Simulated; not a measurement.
# H_i in BeH₂: formation energy and charge states

An H interstitial, placed in a void with 6 neighbours (H_i) in BeH₂ (Ibam), in a supercell of 72 atoms. The energies are LDA results of an electronic-structure code, at geometries from PBEsol. Formation energies are given under H-rich conditions. The solid line is the lowest formation energy, dotted lines continue each charge state, and the slope is the charge.

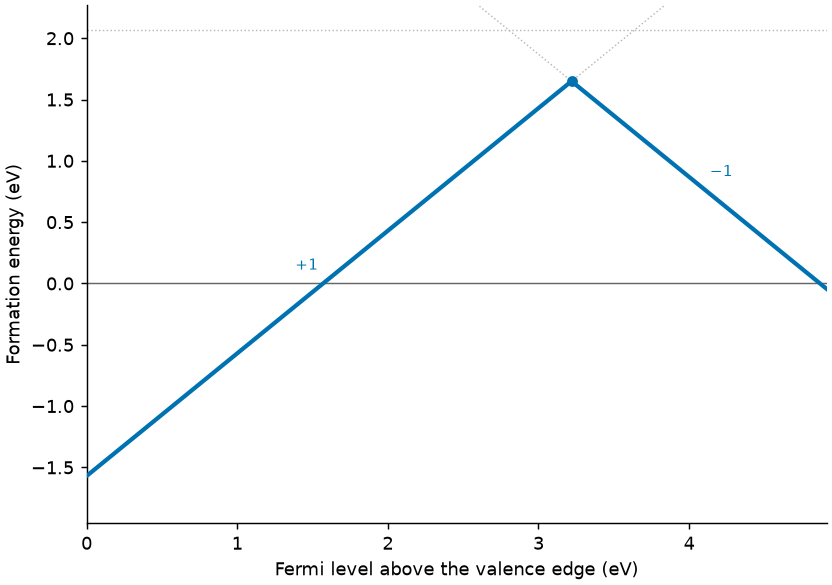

As the Fermi level rises through the gap, the lowest state goes +1 → −1. The transition level is ε(+1/−1) = 3.22 eV, counted from the valence edge. 0 is never the lowest state: the defect goes from +1 straight to −1, which is called negative-U behaviour.

Charge states from +1 to −1 were run. Only this site was run; in some charge states another one may be lower. Charged states carry corrections for the periodic images and the potential's zero, of up to 0.46 eV. The gap of 4.91 eV is that of LDA, which is as a rule too small; with a hybrid functional levels can move by an eV or more too. The host's structure is taken as given; whether BeH₂ has it at room conditions isn't tested. Compounds other than the host aren't considered in these limits.

Unless a measurement is named, the values are calculated.

Wall times in the study that this comes from, which may hold more runs than are used here, all on 2 threads of Arm Neoverse V2, shared host:

| run | level | formula | atoms | charge | k-mesh | cutoff | wall time |
| --- | --- | --- | --- | --- | --- | --- | --- |
| SCF | LDA | Be24H49 | 73 | -1 | 1×1×1 | 420 eV | 4.4 s |
| SCF and fields at the nuclei | LDA, spin-polarised | Be24H49 | 73 | 0 | 1×1×1 | 420 eV | 16 s |
| SCF | LDA | Be24H49 | 73 | +1 | 1×1×1 | 420 eV | 3.9 s |
| SCF | LDA | BeH2 | 72 | 0 | 1×1×1 | 420 eV | 4.5 s |
| place-levels (post-processing) | LDA | Be24H49 | 73 | 0 | – | – | 0.24 s |

Each time is that of one step. Some steps read the files of earlier runs, which need not all be listed here.
